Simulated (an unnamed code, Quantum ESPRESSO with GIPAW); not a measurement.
# Shieldings and field gradients in CH2NO, part 2 of 2

The task is to compute the NMR parameters of CH2NO site by site.

Quantum ESPRESSO with GIPAW; PBEsol.

So far. Step 3 (Magnetic response): In this run the largest span is that of O (site symmetry 1), with principal values -250.1, -127.0 and 322.5 ppm.

**4. Field gradients**

Level of this step: DFT, PBEsol, plane-wave PAW, default files, scalar-relativistic, field gradients (unnamed code).

2H, 17O and 14N have a quadrupole moment, which couples to the field gradient and broadens the lines. The gradient is a property of the ground-state density and needs no response; it is taken from a second code that counts the whole PAW charge. C_Q = eQV_zz/h, with Q = 0.00285783 barn for 2H, -0.02558 barn for 17O, 0.02044 barn for 14N.

This step: DFT, PBEsol, plane-wave PAW, default files (PAW set soft_2), scalar-relativistic, field gradients (unnamed code), on the same atoms.

The input, input.yaml:

```yaml
crystal:
  lattice:
    - [3.4927, 0.0, 0.0]
    - [0.0, 6.1946, 0.0]
    - [-3.3809840745, 0.0, 8.2889836945]
  atoms:
    - { symbol: O, position: [0.3979157916, 0.655883317, 0.7605030983] }
    - { symbol: O, position: [0.6020842084, 0.155883317, 0.7394969017] }
    - { symbol: O, position: [0.6020842084, 0.344116683, 0.2394969017] }
    - { symbol: O, position: [0.3979157916, 0.844116683, 0.2605030983] }
    - { symbol: "N", position: [0.9370869773, 0.6045322476, 0.5027762096] }
    - { symbol: "N", position: [0.0629130227, 0.1045322476, 0.9972237904] }
    - { symbol: "N", position: [0.0629130227, 0.3954677524, 0.4972237904] }
    - { symbol: "N", position: [0.9370869773, 0.8954677524, 0.0027762096] }
    - { symbol: C, position: [0.1151071475, 0.7230161202, 0.6357832686] }
    - { symbol: C, position: [0.8848928525, 0.2230161202, 0.8642167314] }
    - { symbol: C, position: [0.8848928525, 0.2769838798, 0.3642167314] }
    - { symbol: C, position: [0.1151071475, 0.7769838798, 0.1357832686] }
    - { symbol: H, position: [0.9858234395, 0.8880392652, 0.6247420961] }
    - { symbol: H, position: [0.0141765605, 0.3880392652, 0.8752579039] }
    - { symbol: H, position: [0.0141765605, 0.1119607348, 0.3752579039] }
    - { symbol: H, position: [0.9858234395, 0.6119607348, 0.1247420961] }
    - { symbol: H, position: [0.7058352173, 0.6711690807, 0.3979885851] }
    - { symbol: H, position: [0.2941647827, 0.1711690807, 0.1020114149] }
    - { symbol: H, position: [0.2941647827, 0.3288309193, 0.6020114149] }
    - { symbol: H, position: [0.7058352173, 0.8288309193, 0.8979885851] }
kpoints:
  mp_grid: { grid: [6, 3, 2] }
scf:
  occupations: { method: fixed }
hamiltonian:
  xc: pbesol
  pseudopotentials: { kind: paw, frozen_core: stored }
output:
  forces: false
  stress: false
  efg:
    quadrupole_moments_barn: { O: -0.02558, "N": 0.02044, H: 0.00285783 }
  write_density: true
  write_potential: true
  elf: true
  volumetric_format: npy
```

Run with:

```console
$ dft run input.yaml --threads 4 --pin off --max-ram 16384MiB --backend cpu --events-out ev --progress --plain --runs-dir out
```

The program printed:

```text
[... set-up, SCF cycles and energies left out ...]
--- PAW observables at the nuclei: V_zz in 10²¹ V/m², potentials from the cell's mean, atoms counted from 1 ---
  atom   1  O  V_zz =   -12.893938   η = 0.5365   by run symmetry: allowed   C_q = +7.9752 MHz
  atom   2  O  V_zz =   -12.893938   η = 0.5365   by run symmetry: allowed   C_q = +7.9752 MHz
  atom   3  O  V_zz =   -12.893938   η = 0.5365   by run symmetry: allowed   C_q = +7.9752 MHz
  atom   4  O  V_zz =   -12.893938   η = 0.5365   by run symmetry: allowed   C_q = +7.9752 MHz
  atom   5  N  V_zz =    +8.556408   η = 0.8330   by run symmetry: allowed   C_q = +4.2289 MHz
  atom   6  N  V_zz =    +8.556408   η = 0.8330   by run symmetry: allowed   C_q = +4.2289 MHz
  atom   7  N  V_zz =    +8.556408   η = 0.8330   by run symmetry: allowed   C_q = +4.2289 MHz
  atom   8  N  V_zz =    +8.556408   η = 0.8330   by run symmetry: allowed   C_q = +4.2289 MHz
  atom   9  C  V_zz =    +2.890158   η = 0.9262   by run symmetry: allowed
  atom  10  C  V_zz =    +2.890158   η = 0.9262   by run symmetry: allowed
  atom  11  C  V_zz =    +2.890158   η = 0.9262   by run symmetry: allowed
  atom  12  C  V_zz =    +2.890158   η = 0.9262   by run symmetry: allowed
  atom  13  H  V_zz =    +2.486447   η = 0.0831   by run symmetry: allowed   C_q = +0.1718 MHz
  atom  14  H  V_zz =    +2.486447   η = 0.0831   by run symmetry: allowed   C_q = +0.1718 MHz
  atom  15  H  V_zz =    +2.486447   η = 0.0831   by run symmetry: allowed   C_q = +0.1718 MHz
  atom  16  H  V_zz =    +2.486447   η = 0.0831   by run symmetry: allowed   C_q = +0.1718 MHz
  atom  17  H  V_zz =    +2.076734   η = 0.2297   by run symmetry: allowed   C_q = +0.1435 MHz
  atom  18  H  V_zz =    +2.076734   η = 0.2297   by run symmetry: allowed   C_q = +0.1435 MHz
  atom  19  H  V_zz =    +2.076734   η = 0.2297   by run symmetry: allowed   C_q = +0.1435 MHz
  atom  20  H  V_zz =    +2.076734   η = 0.2297   by run symmetry: allowed   C_q = +0.1435 MHz
--- Band table (eV; the first three rows and the last of 16) ---
  k-point 0: bands = ["-20.0725", "-19.7993", "-19.0150", "-18.9328", "-17.9029", "-17.6284", "-14.3991", "-14.0414", "-9.7944", "-9.5014", "-9.1289", "-8.0497", "-6.9004", "-6.4457", "-5.7167", "-5.5147", "-5.0327", "-4.5806", "-4.3066", "-3.8821", "-3.8756", "-3.8244", "-3.1988", "-2.7752", "-2.3535", "-2.3030", "-0.8736", "-0.8135", "0.2382", "0.2729", "0.5460", "0.6400", "1.1082", "1.3319", "5.3804", "5.7599", "6.2915", "6.9490", "7.6558", "8.3858", "8.4277", "9.1468", "9.7439", "10.0143", "10.4556", "10.9618", "11.1345", "11.7846", "12.2385", "12.3819", "12.4813", "13.5682", "13.8319", "13.8425"]
  k-point 1: bands = ["-19.9530", "-19.9530", "-18.9540", "-18.9540", "-17.7714", "-17.7714", "-14.2249", "-14.2249", "-9.6796", "-9.6796", "-8.6082", "-8.6082", "-6.2969", "-6.2969", "-6.1325", "-6.1325", "-4.9047", "-4.9047", "-3.8886", "-3.8886", "-3.4709", "-3.4709", "-3.2228", "-3.2228", "-2.3396", "-2.3396", "-0.8428", "-0.8428", "0.2008", "0.2008", "0.5920", "0.5920", "1.2026", "1.2026", "5.5547", "5.5547", "6.6332", "6.6332", "7.9562", "7.9562", "8.7932", "8.7932", "10.0979", "10.0979", "10.8052", "10.8052", "11.2089", "11.2089", "12.2787", "12.2787", "12.8142", "12.8142", "13.7426", "13.7426"]
  k-point 2: bands = ["-20.0091", "-19.8731", "-18.9888", "-18.9463", "-17.8417", "-17.7039", "-14.3192", "-14.1415", "-9.6548", "-9.5026", "-8.9286", "-8.4468", "-6.4362", "-6.3997", "-6.0043", "-5.7257", "-4.9929", "-4.7971", "-4.1454", "-4.0348", "-3.8542", "-3.7979", "-3.0109", "-2.8074", "-2.3397", "-2.2941", "-0.8824", "-0.8603", "0.1617", "0.2078", "0.6680", "0.7234", "1.1930", "1.3094", "5.3387", "5.4868", "6.5981", "6.8864", "7.6391", "7.9489", "8.8328", "9.3353", "9.7670", "10.0280", "10.5381", "10.8793", "11.3159", "11.6758", "12.2616", "12.4807", "12.8580", "13.2022", "13.3420", "13.7034"]
  k-point 15: bands = ["-19.8200", "-19.8200", "-18.8822", "-18.8822", "-17.7100", "-17.7100", "-14.2197", "-14.2197", "-9.5698", "-9.5698", "-8.6289", "-8.6289", "-6.3222", "-6.3222", "-6.1305", "-6.1305", "-4.9322", "-4.9322", "-4.7542", "-4.7542", "-3.7365", "-3.7365", "-3.2742", "-3.2742", "-2.9203", "-2.9203", "-1.3970", "-1.3970", "0.2445", "0.2445", "0.5005", "0.5005", "1.2970", "1.2970", "5.5035", "5.5035", "6.8892", "6.8892", "9.1642", "9.1642", "9.3320", "9.3320", "9.9430", "9.9430", "11.0569", "11.0569", "11.5864", "11.5864", "11.8609", "11.8609", "12.6280", "12.6280", "13.5887", "13.5887"]

[the lines on potentials at the nuclei are left out]
```

Elapsed: 2.7 s, on 4 threads of Arm Neoverse V2, shared host; peak memory 0.56 GiB; 8.8 s of CPU time.

Among nuclei of half-integer spin the second-order effect is largest for 17O on O (spin 5/2, C_Q 7.98 MHz): at 9.4 T it moves the centre of gravity of the MAS line by -142 ppm from δ_iso, and by a quarter of that at twice the field, by δ_Q = −(3/40)(C_Q/ν0)²(1 + η²/3)[I(I+1) − 3/4]/[I²(2I−1)²] × 10⁶ ppm with ν0 = 54.3 MHz.

**5. Sites, surroundings and shifts**

A shielding is counted from the bare nucleus and a shift from a reference compound, with the opposite sign. A fitted line does better than one reference, as its slope takes up part of the functional's error. For ¹H and ⁷Li, with little paramagnetic shielding, slope and scatter come mostly from geometry, vibration and the shape term.

Reference lines, from the same functional and files: 13C: δ = (162.2 − σ), zero at TMS, fitted to 6 measured values, from C, KHCO3, Li2CO3, MgCO3, Na2CO3 and SiC, with a scatter of 0.77 ppm r.m.s., on σ without the shape term; 1H: δ = (29.71 − σ) / 1.204, zero at TMS, fitted to 11 measured values, from Ca(BH4)2, Ca(OH)2, CsH2PO4, LiBH4, LiH, MgH2, NaH, NaOH and NH4H2PO4, with a scatter of 0.61 ppm r.m.s., with σ taken with the shape term of a sphere (6.1 ppm here). Kinds of site that fitted badly were split off after the misses were seen, so the scatter is that of the points kept.

Covalently bonded atoms count as neighbours within 1.18 times the sum of their radii. Otherwise a cation's neighbours lie within 1.2 times its shortest bond (1.3 for large cations, each anion's radius taken off where they differ), and an anion's are the cations that count it.

```tsv
site	atom no.	atoms in cell	surroundings	bonds (Å)	δ_iso (ppm)	C_Q (MHz)	η_Q
O	1	4	bound to C	1.250	-	7.98	0.54
N	5	4	bound to N and C and H	1.06 to 1.37	-	4.23	0.83
C	9	4	CONH	1.11 to 1.34	153.1	-	-
H(1)	13	4	bound to C	1.107	6.02	0.172	0.08
H(2)	17	4	bound to N, H bond to O at 1.68 Å	1.063	11.90	0.144	0.23
```

The 2 H sites spread over 7.08 ppm in shielding, from H(2) (least shielded) to H(1).

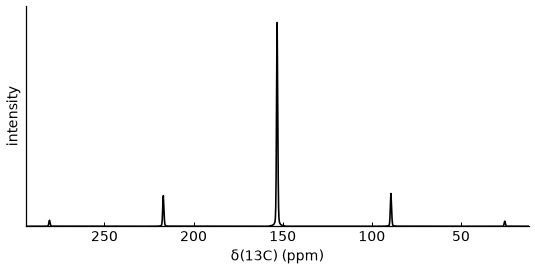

Simulated spectrum: 13C MAS at 8 kHz, 11.7 T (125.3 MHz), lines broadened by 0.8 ppm; rigid lattice, with dipolar and J couplings left out. Lines over 1.5 % of the strongest (ppm: area): 280.8: 0.03, 216.9: 0.15, 153.1: 1.00, 89.2: 0.16, 25.4: 0.02. Spinning sidebands lie 63.9 ppm apart.

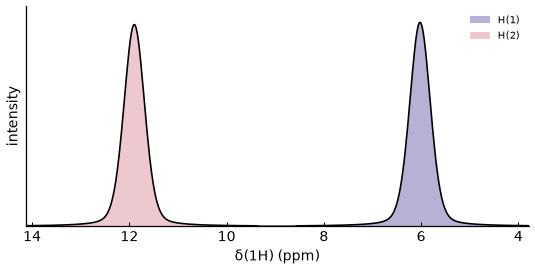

Simulated spectrum: 1H MAS at 25 kHz, 16.4 T (698.3 MHz), lines broadened by 0.5 ppm; rigid lattice, with dipolar and J couplings left out. Lines over 1.5 % of the strongest (ppm: area): 11.90: 0.99, 6.02: 1.00.

At this broadening the 2 isotropic lines are resolved; in a real sample the residual dipolar coupling among these abundant spins may hide that.

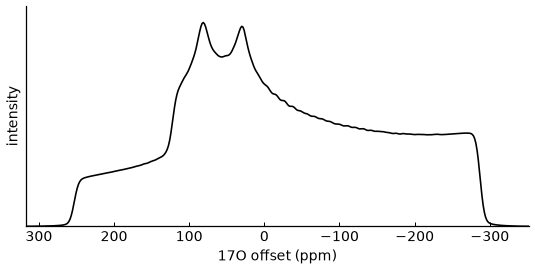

Simulated spectrum: 17O static powder, 23.5 T (135.7 MHz), central transition to second order, lines broadened by 11 ppm; the axis counts ppm from the isotropic position of O, as −Δσ; rigid lattice, with dipolar and J couplings and satellite transitions left out. Most prominent maxima (ppm: height): 81: 1.00, 30: 0.98.

**6. What the settings change**

Each row names what was changed: another functional shows how far the paramagnetic term hangs on the exchange-correlation form.

Changes of σ_iso (ppm) against the run above (PBEsol, cutoffs 55 and 340 Ry, mesh 6×3×2).

```tsv
run	f-sum miss	O	N	C	H(1)	H(2)
PBE	0.0031	+1.5	-0.1	-0.3	+0.28	+0.32
```

**7. What came out**

```json
{
 "13C shift": "153.1 ppm",
 "1H shift": "11.90, 6.02 ppm",
 "2H size of C_Q": "0.144, 0.172 MHz",
 "17O shielding without shape term": "-18.2 ppm",
 "17O size of C_Q": "7.98 MHz",
 "15N shielding without shape term": "61.7 ppm",
 "14N size of C_Q": "4.23 MHz"
}
```

**Reading.** 13C has one site (CONH), with isotropic shift 153.1 ppm. 1H has 2 sites, in the ratio 1:1: H(2) (bound to N, H bond to O at 1.68 Å) at a shift of 11.90 and H(1) (bound to C) at a shift of 6.02 ppm. A finer mesh and a higher cutoff were not carried through on these files. The largest change with the functional is 1.5 ppm in absolute shielding; part of that drops out once each functional has its own reference line. Hydrogen's values are less sure: spans of ¹H carry errors of some ppm on PAW files, the bulk susceptibility matters on its narrow scale, and it is treated as a fixed classical nucleus at 0 K. In PBE checks against another PAW code, field gradients made this way came out (cores as stored) 4 to 9 % larger on O (three silicas and corundum) and 6 % smaller on Al (corundum alone). This build of gipaw.x prints that it is not audited and that its numbers are no references by themselves. It also reports spline_ps as false although the input sets it; why was not traced. The field gradients use PAW files made for PBE.

[Banner, clock, file and message-heading lines were taken out of the pw.x and gipaw.x logs.]

[Logs are printed without paths, hosts, clocks, repeated set-up lines and the standing remarks that a program may print on its own settings, such as how far it seeks lower states.]

[Hosts, paths, dates, database ids (printed as entryN), source tags and the programs' standing remarks are cut or masked in the printed files.]

[Where no reference line passes its bar on scatter, no shift is given, so a measured shift of this compound may stand uncompared.]

[This study's Quantum ESPRESSO runs used a patched development version (8.0dev).]
